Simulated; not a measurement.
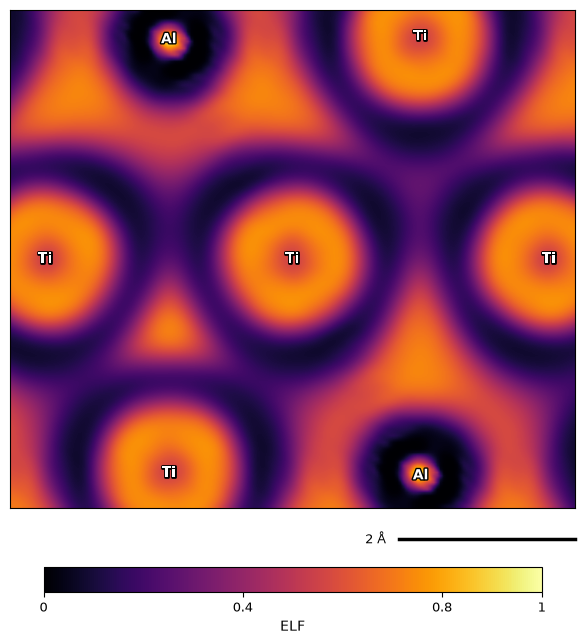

Figure. Ti$_{3}$Al. ELF on the (001) plane of the conventional cell.

Space group P6₃/mmc; a point of a scan over the structure, not its minimum; computed pressure about 7 GPa in this cell; computed without spin polarisation; PAW files of the earlier set (soft_1).

The calculation used an electronic-structure code, DFT LDA, scalar-relativistic, plane waves, PAW.

Input

```
crystal:
  lattice:
    - [5.7279, 0.0, 0.0]
    - [-2.86395, 4.9605069103, 0.0]
    - [0.0, 0.0, 4.2012]
  atoms:
    - { symbol: Ti, position: [0.8302530221, 0.1697469779, 0.25] }
    - { symbol: Ti, position: [0.6605060441, 0.8302530221, 0.75] }
    - { symbol: Ti, position: [0.8302530221, 0.6605060441, 0.25] }
    - { symbol: Ti, position: [0.1697469779, 0.8302530221, 0.75] }
    - { symbol: Ti, position: [0.3394939559, 0.1697469779, 0.25] }
    - { symbol: Ti, position: [0.1697469779, 0.3394939559, 0.75] }
    - { symbol: Al, position: [0.3333333333, 0.6666666667, 0.25] }
    - { symbol: Al, position: [0.6666666667, 0.3333333333, 0.75] }
basis:
  ecutwfc: 520.0
kpoints:
  mp_grid: { grid: [9, 9, 10] }
hamiltonian:
  xc: lda
  pseudopotentials: { kind: paw, paw: { folder: soft_1 } }
scf:
  occupations: { method: gaussian, width: 0.15 }
output:
  forces: true
  stress: true
  eigenvalues: true
  write_density: true
  write_potential: true
  elf: true
  volumetric_format: npy
```

Command:

```sh
dft run input.yaml --threads 4 --pin off --max-ram 8192MiB --backend cpu --events-out ev --progress --plain --runs-dir out
```

Below, planes, directions and counts refer to the conventional cell (a = 5.73 Å, b = 5.73 Å, c = 4.20 Å, α = 90.00°, β = 90.00°, γ = 120.00°).

**Interpret the plot.**

Atoms in the plane: Ti and Al.
Ti–Ti (2.81 Å): the ELF is about 0.25 at the midpoint; no localised pair shows between them.
Ti–Al (2.86 Å): the ELF is about 0.35 at the midpoint.
Ti–Ti (2.92 Å): the ELF is about 0.30 at the midpoint.
The ELF has a maximum of about 0.70 in the space between the atoms, on no atom or two-centre bond.
The features right at Ti lie inside the PAW spheres, where the map follows smoothed inner orbitals and isn't to be read closely.

The LDA single point behind this (8 atoms in its input) took 15 s of wall time on 4 threads of Arm Neoverse V2, with a peak memory of 0.7 GiB. The host was shared with other jobs. The program was a development build.
